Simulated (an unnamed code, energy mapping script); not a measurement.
# GdS: energy mapping under PBE+U (6 eV), part 2 of 2

Wanted: the magnetic order of GdS, its couplings and an estimate of its ordering temperature, by PBE+U (6 eV).

PBE with U = 6 eV on Gd f, ortho-atomic projectors; plane waves, U on orthogonalised atomic orbitals unless named otherwise, collinear spin, no spin–orbit coupling.

So far. Step 4 (Parallel start in cell A (4 atoms)): The run ends ferromagnetic.

## 5. Compensated +− start in cell A (4 atoms)

This order reverses 6 of the 12 neighbours at 3.95 Å and 6 of the 6 neighbours at 5.59 Å, counted for an average magnetic atom.

input.yaml reads:

```yaml
crystal:
  lattice:
    - [0.0, -2.795598396, -2.795598396]
    - [-2.795598396, 0.0, -2.795598396]
    - [2.795598396, 2.795598396, -5.591196792]
  atoms:
    - { symbol: Gd, position: [0.5, 0.5, 0.5], spin: 7.0 }
    - { symbol: Gd, position: [0.0, 0.0, 0.0], spin: -7.0 }
    - { symbol: S, position: [0.75, 0.75, 0.75] }
    - { symbol: S, position: [0.25, 0.25, 0.25] }
magnetization:
  spin_polarized: true
kpoints:
  mp_grid: { grid: [9, 9, 9] }
hamiltonian:
  xc: pbe
  hubbard:
    sites:
      - { species: Gd, l: f, u_eff: 6.0 }
      - { site: 0, l: f, u_eff: 6.0, starting_ns: [{ spin: up, occupation_matrix: gd1_major }, { spin: down, occupation_matrix: gd1_minor }] }
      - { site: 1, l: f, u_eff: 6.0, starting_ns: [{ spin: up, occupation_matrix: gd1_minor }, { spin: down, occupation_matrix: gd1_major }] }
    projectors: ortho-atomic
    occupation_matrices:
      gd1_major:
        matrix:
          - [0.999, 0.0, 0.0, 0.0, 0.0, 0.0, 0.0]
          - [0.0, 0.999, 0.0, 0.0, 0.0, 0.0, 0.0]
          - [0.0, 0.0, 0.999, 0.0, 0.0, 0.0, 0.0]
          - [0.0, 0.0, 0.0, 0.999, 0.0, 0.0, 0.0]
          - [0.0, 0.0, 0.0, 0.0, 0.999, 0.0, 0.0]
          - [0.0, 0.0, 0.0, 0.0, 0.0, 0.999, 0.0]
          - [0.0, 0.0, 0.0, 0.0, 0.0, 0.0, 0.999]
      gd1_minor:
        matrix:
          - [0.009, 0.0, 0.0, 0.0, 0.0, 0.0, 0.0]
          - [0.0, 0.005, 0.0, 0.0, 0.0, -0.002, 0.0]
          - [0.0, 0.0, 0.005, 0.0, 0.0, 0.0, 0.002]
          - [0.0, 0.0, 0.0, 0.003, 0.0, 0.0, 0.0]
          - [0.0, 0.0, 0.0, 0.0, 0.003, 0.0, 0.0]
          - [0.0, -0.002, 0.0, 0.0, 0.0, 0.007, 0.0]
          - [0.0, 0.0, 0.002, 0.0, 0.0, 0.0, 0.007]
scf:
  occupations: { method: fermi_dirac, width: 0.05 }
output:
  eigenvalues: true
  write_density: true
  write_potential: true
  elf: true
  volumetric_format: npy
```

Command:

```sh
> dft run input.yaml --threads 4 --pin off --max-ram 8192MiB --backend cpu --events-out ev --progress --plain --runs-dir out
```

Numbers of over 12 decimals in the logs are rounded to 6 here.

Output:

```text
[...]
Crystal: 4 atoms, lattice volume = 87.395 Å³
Basis set: ecut = 420 eV, 1731 PW (Γ)
Bands: 38, of which v1, the nominal top of the filled ones, is band 24 counted from 1 (23 counted from 0)
Symmetry: 4 space group operations
k-points: 205 of 729
[...]
Starting moments: Σ|m| = 14 μB on 2 of 4 sites
[...]
the translation (0.5, 0.5, 0.5) carries every atom to within crystal.symmetry.tolerance of an atom of its element with the starting moment reversed, but both spin channels are solved: the dense FFT box has an odd point count along it
[...]
SCF iter  12: F=-20476.249044 eV  HF=-20476.249044 eV  |F-HF|=1.30e-8  |Δ(HF+E_count)|=   1.90e-7  Δρ=2.72e-6 (↑2.72e-6 ↓2.72e-6)  dr2=2.79e-8  dr2_m=1.46e-10  M=0.000 μB ∫|m|=14.695 μB  ethr=2.08e-10  ⟨swp⟩=6.2  Hψ=61675  notcnv=0
SCF 1 converged in 12 iterations: F = -20476.249044 eV  dr2 = 2.79e-8
[...]
SCF converged after 12 iterations
Magnetization: 0.0000 μB (24.0000 up, 24.0000 down)
Absolute magnetization: 14.6954 μB (∫|ρ↑−ρ↓|, with the PAW one-centre terms)
[...]
Per-site moments (μB) at R_I (Å): [(7.078710, 1.15318433835), (-7.078710, 1.153184), (-1.272935813435907e-7, 1.153184), (-1.2729358040512227e-7, 1.15318433835)]
Free energy (F): -20476.249044 eV
[...]
Internal energy: -20476.234025 eV  (E = F + TS)
E sigma→0 (E₀):  -20476.241534 eV
Entropy (-TS):   -0.015019 eV (-3.755 meV/atom)
Fermi energy:    13.893156 eV
[...]
--- Specified on-site occupations, and those of the state reported ---
  electrons in the specified blocks: 14.0640 specified, 14.0748 found
[...]
--- Band table (eV; the first three rows and the last of 410) ---
  k-point 0 ↑: bands = [... 20 lower, 10.6124, 10.6192, 10.6192, 13.7333, 13.7333, 13.7393, 14.6575, 14.6575, ... 10 higher]
  k-point 1 ↑: bands = [... 20 lower, 10.4311, 10.5217, 10.5217, 13.7691, 13.7932, 13.7932, 14.7964, 14.7964, ... 10 higher]
  k-point 2 ↑: bands = [... 20 lower, 9.9787, 10.2724, 10.2724, 13.8214, 13.9570, 13.9570, 15.1681, 15.1681, ... 10 higher]
  k-point 204 ↓: bands = [... 20 lower, 8.9989, 9.1504, 9.3262, 13.4060, 14.3045, 15.8515, 15.9775, 16.1167, ... 10 higher]
Occupation matrices written to <dir>
```

Wall time 29 s (4 threads of Arm Neoverse V1, shared host); peak memory 1.3 GiB; 1.9 min of CPU time.

Spin moment in the sphere by atom:

```tsv
atom	spin moment in the sphere (μB)
Gd1	7.08
Gd2	-7.08
S3	0.00
S4	0.00
```

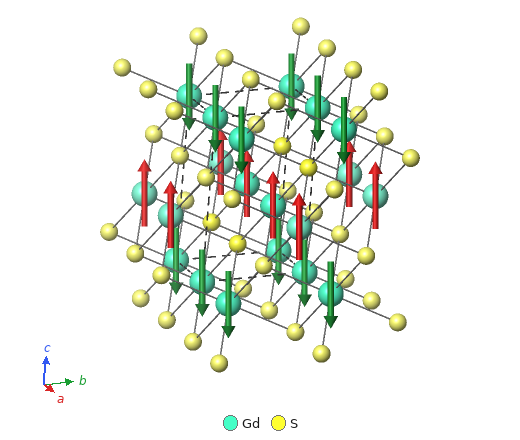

Spin moment in the sphere as arrows, the longest 7.08 μB. Up and down stand for the sign. Arrows give size and sign along the axis of quantisation, drawn up and down the page. The two directions have two colours. 2×1×1 cells are drawn. Some periodic images of atoms are drawn too.

The run ends antiferromagnetic, 21.34 meV a magnetic atom below the parallel order of its cell (energies taken at zero occupation width, not the printed F).

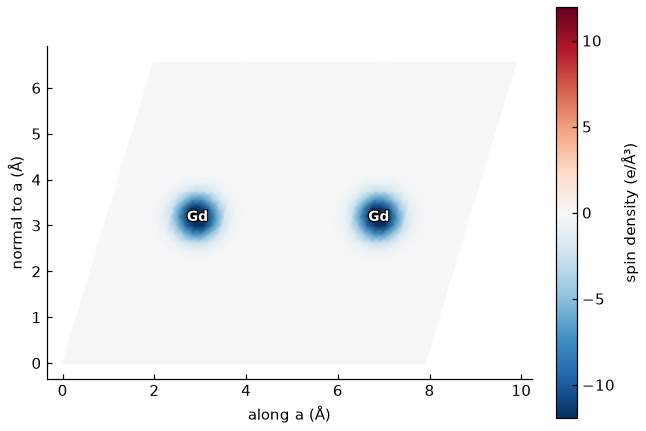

Spin density in the ac plane at fractional y = 0.000, with atoms of Gd within 0.2 Å of it. The map starts off the cell's origin, so that atoms lie inside it.

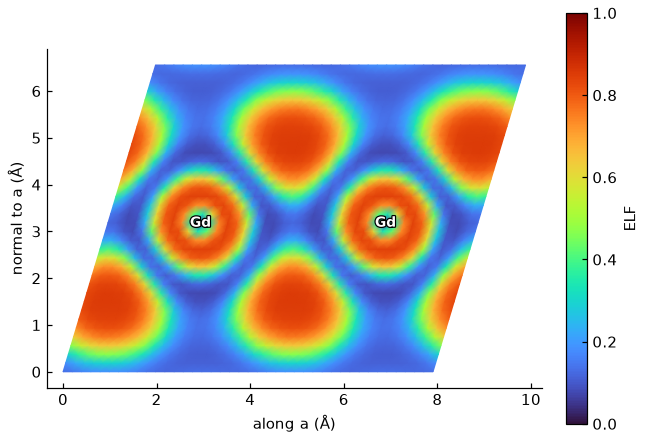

ELF in the ac plane at fractional y = 0.000, with atoms of Gd within 0.2 Å of it. It is the smooth field of the valence electrons, not physical close to the nuclei. The map starts off the cell's origin, so that atoms lie inside it.

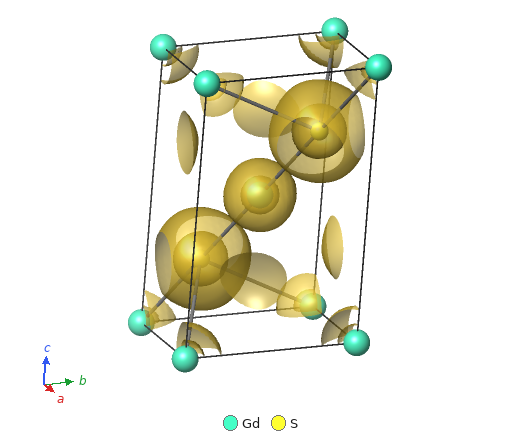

Surface of ELF = 0.77. Bonds to atoms that aren't drawn are left out.

## 6. Run 3 (parallel; cell B, 4 atoms)

The parallel order again, as the reference for this cell.

This run holds the same structure in another cell (c 6.848 → 5.591 Å, α 73.2 → 90.0°, β 73.2 → 90.0°, γ 60.0 → 90.0°).

Changes to input.yaml since step 5:

```diff
@@ -3,9 +3,9 @@
     - [0.0, -2.795598396, -2.795598396]
-    - [-2.795598396, 0.0, -2.795598396]
-    - [2.795598396, 2.795598396, -5.591196792]
+    - [0.0, 2.795598396, -2.795598396]
+    - [5.591196792, 0.0, 0.0]
   atoms:
     - { symbol: Gd, position: [0.5, 0.5, 0.5], spin: 7.0 }
-    - { symbol: Gd, position: [0.0, 0.0, 0.0], spin: -7.0 }
-    - { symbol: S, position: [0.75, 0.75, 0.75] }
-    - { symbol: S, position: [0.25, 0.25, 0.25] }
+    - { symbol: Gd, position: [0.0, 0.0, 0.0], spin: 7.0 }
+    - { symbol: S, position: [0.5, 0.5, 0.0] }
+    - { symbol: S, position: [0.0, 0.0, 0.5] }
 magnetization:
@@ -13,3 +13,3 @@
 kpoints:
-  mp_grid: { grid: [9, 9, 9] }
+  mp_grid: { grid: [8, 8, 6] }
 hamiltonian:
@@ -20,3 +20,3 @@
       - { site: 0, l: f, u_eff: 6.0, starting_ns: [{ spin: up, occupation_matrix: gd1_major }, { spin: down, occupation_matrix: gd1_minor }] }
-      - { site: 1, l: f, u_eff: 6.0, starting_ns: [{ spin: up, occupation_matrix: gd1_minor }, { spin: down, occupation_matrix: gd1_major }] }
+      - { site: 1, l: f, u_eff: 6.0, starting_ns: [{ spin: up, occupation_matrix: gd1_major }, { spin: down, occupation_matrix: gd1_minor }] }
     projectors: ortho-atomic
@@ -45,5 +45 @@
   eigenvalues: true
-  write_density: true
-  write_potential: true
-  elf: true
-  volumetric_format: npy
```

Output:

```text
[...]
Crystal: 4 atoms, lattice volume = 87.395 Å³
Basis set: ecut = 420 eV, 1715 PW (Γ)
Bands: 38, of which v1, the nominal top of the filled ones, is band 24 counted from 1 (23 counted from 0)
Symmetry: 16 space group operations
k-points: 84 of 384
[...]
Starting moments: Σ|m| = 14 μB on 2 of 4 sites
[...]
k-point 1 ↑: bands = [... 20 lower, 4.9760, 4.9892, 4.9892, 4.9893, 8.4329, 9.9930, 10.0723, 10.0723, ... 10 higher]
  k-point 2 ↑: bands = [... 20 lower, 4.9624, 4.9779, 4.9785, 4.9785, 8.0753, 8.8469, 10.0697, 10.0697, ... 10 higher]
  k-point 83 ↓: bands = [... 20 lower, 16.1621, 16.1621, 16.1790, 16.1790, 16.1790, 16.1790, 16.2543, 16.2543, ... 10 higher]
Occupation matrices written to <dir>
[key lines of the parts left out:]
SCF converged after 12 iterations
Magnetization: 14.4774 μB (31.2387 up, 16.7613 down)
Free energy (F): -20476.193770 eV
Fermi energy:    13.905719 eV
```

Wall time 13 s (4 threads); peak memory 0.74 GiB.

The run ends ferromagnetic. For each magnetic atom its energy differs from the parallel run of the first cell by 6.20 meV, an error that one common reference would have brought in.

## 7. Order 4: compensated +−, cell B of 4 atoms

This order reverses 8 of the 12 neighbours at 3.95 Å and 0 of the 6 neighbours at 5.59 Å, counted for an average magnetic atom.

Changes to input.yaml since step 6:

```diff
@@ -7,3 +7,3 @@
     - { symbol: Gd, position: [0.5, 0.5, 0.5], spin: 7.0 }
-    - { symbol: Gd, position: [0.0, 0.0, 0.0], spin: 7.0 }
+    - { symbol: Gd, position: [0.0, 0.0, 0.0], spin: -7.0 }
     - { symbol: S, position: [0.5, 0.5, 0.0] }
@@ -20,3 +20,3 @@
       - { site: 0, l: f, u_eff: 6.0, starting_ns: [{ spin: up, occupation_matrix: gd1_major }, { spin: down, occupation_matrix: gd1_minor }] }
-      - { site: 1, l: f, u_eff: 6.0, starting_ns: [{ spin: up, occupation_matrix: gd1_major }, { spin: down, occupation_matrix: gd1_minor }] }
+      - { site: 1, l: f, u_eff: 6.0, starting_ns: [{ spin: up, occupation_matrix: gd1_minor }, { spin: down, occupation_matrix: gd1_major }] }
     projectors: ortho-atomic
```

Output:

```text
[...]
Crystal: 4 atoms, lattice volume = 87.395 Å³
Basis set: ecut = 420 eV, 1715 PW (Γ)
Bands: 38, of which v1, the nominal top of the filled ones, is band 24 counted from 1 (23 counted from 0)
Symmetry: 8 space group operations
k-points: 84 of 384
[...]
Starting moments: Σ|m| = 14 μB on 2 of 4 sites
[...]
k-point 1 ↑: bands = [... 20 lower, 10.0320, 10.5049, 10.5049, 11.6887, 13.6188, 14.1041, 14.1041, 14.6230, ... 10 higher]
  k-point 2 ↑: bands = [... 20 lower, 10.0144, 10.2895, 10.2895, 11.9521, 13.1491, 14.7592, 14.9588, 14.9588, ... 10 higher]
  k-point 83 ↓: bands = [... 20 lower, 8.9709, 9.1109, 9.1109, 14.3426, 14.3426, 15.1238, 15.1238, 16.1165, ... 10 higher]
Occupation matrices written to <dir>
[key lines of the parts left out:]
SCF converged after 12 iterations
Magnetization: -0.0000 μB (24.0000 up, 24.0000 down)
Free energy (F): -20476.196901 eV
Fermi energy:    13.887272 eV
```

The job ended after 12 s (4 threads; peak memory 0.78 GiB).

The run ends antiferromagnetic, 0.70 meV a magnetic atom below the parallel order of its cell (energies taken at zero occupation width, not the printed F).

## 8. Mapping onto a Heisenberg model

Each energy difference is a sum of couplings weighted by the pairs that the order reverses. A few near shells are fitted to the differences by least squares. Energies are those extrapolated to zero occupation width, not the free energies F.

Energies from the parallel order of the same cell:

```tsv
order	atoms	energy (meV a magnetic atom)	moments (μB)	moments kept as typed	opposed neighbours at 3.95, 5.59 Å
parallel in cell A	4	0.00	7.04	yes	0, 0
compensated +− in cell A	4	-21.34	7.08	yes	6, 6
parallel in cell B	4	0.00	7.06	yes	0, 0
compensated +− in cell B	4	-0.70	7.04	yes	8, 0
```

Fitted to E = −Σ J e·e over ordered pairs of unit vectors (J > 0 favours parallel moments):

```tsv
pair	distance (Å)	neighbours	J (meV)
Gd–Gd	3.95	12	-0.0438
Gd–Gd	5.59	6	-1.73
```

These orders cannot tell some unfitted shells from fitted ones: the value at 3.95 Å holds J(3.95) + 2 J(6.85); other unfitted shells add to the values wholly or in part. No temperature is drawn.

Limits of this fit: the parallel runs differ by 6.2 meV between cells, so mesh or basis is not converged.

## 9. Outcome

```
lowest order tried                                              : compensated +− in cell A
largest fitted value (a combination of shells), Gd–Gd at 5.59 Å : -1.73 meV
```

In words: Of the orders tried, GdS prefers the order “compensated +− in cell A” under PBE+U (6 eV), with 6 of 12 neighbours at 3.95 Å and 6 of 6 neighbours at 5.59 Å opposed. Orders that were not tried, spirals among them, may lie lower. The largest fitted coupling is the Gd–Gd pair at 5.59 Å, antiferromagnetic at -1.7 meV, across a ligand at about 180°. The orders also reverse pairs at 6.85 Å, which are not fitted, so the fitted values hold their part too. No fitted order reverses the pairs at 7.91 Å, so their coupling is unknown and is set to zero in the model. 2 energy differences fix 2 couplings with none to spare, so the fit tests nothing. In the fitted orders moments change by up to 0.5 % against the parallel run of the same cell, so their size stays put. Every order is gapless on its mesh at this level. In a metal exchange reaches farther, and a short model of fixed moments is less apt; where the compound is in fact an insulator, these couplings come from a wrongly metallic state. With a near shell that the orders cannot separate, no temperature is given. The fit is in doubt: the parallel runs differ by 6.2 meV between cells, so mesh or basis is not converged. The couplings are then rough, the small ones most of all.

[Logs and program files are shortened in this print: banners, set-up blocks, solver, clock and traceback lines can be left out without a mark of their own.]

[Logs are printed without paths, hosts, clocks, repeated set-up lines and the standing remarks that a program may print on its own settings, such as how far it seeks lower states.]

[Hosts, paths, dates, database ids (printed as entryN), source tags and the programs' standing remarks are cut or masked in the printed files.]

[Where a cell is said to come from a database of computed structures, the database is the Materials Project.]
